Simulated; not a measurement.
# The band structure of NaF

Villiaumite (NaF), cubic, space group Fm3̄m (No. 225), a = 4.620 Å. These bands were computed with PBE (a plane-wave cutoff of 420 eV and 8 × 8 × 8 k-points). Dots are the computed points. Zero is the top of the valence band.

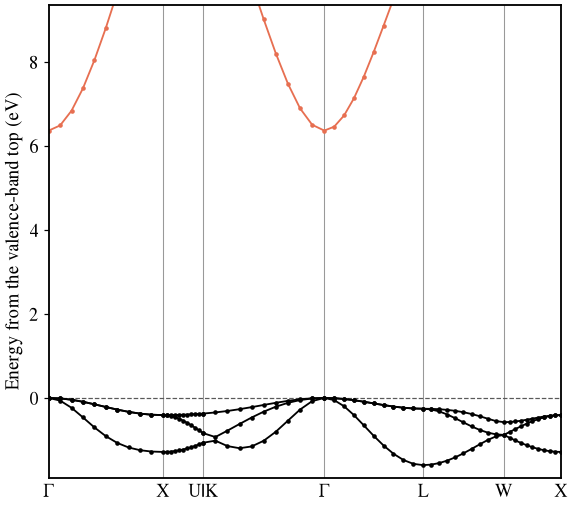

Both band edges lie at Γ on this path. The smallest gap on the path, 6.37 eV, is a vertical one to within 0.01 eV. The top valence bands (3 of them) reach down to −1.6 eV. Gaps from PBE tend to fall short of measured ones, often by a third or more.

| point | highest filled (eV) | lowest empty (eV) | difference (eV) |
| --- | --- | --- | --- |
| Γ | 0.00 | 6.37 | 6.37 |
| X | −0.41 | 13.23 | 13.64 |
| U | −0.37 | 12.90 | 13.27 |
| K | −0.37 | 12.90 | 13.27 |
| L | −0.26 | 10.85 | 11.10 |
| W | −0.58 | 13.29 | 13.87 |

Some of these levels lie outside the frame of the plot.

Run time: 1.5 s on 1 × NVIDIA GB200 (shared by up to 2 runs) with 24 threads of Arm Neoverse V2, shared host (SCF and bands, PBE, NaF, 2 atoms, k-mesh 8×8×8, cutoff 420 eV).
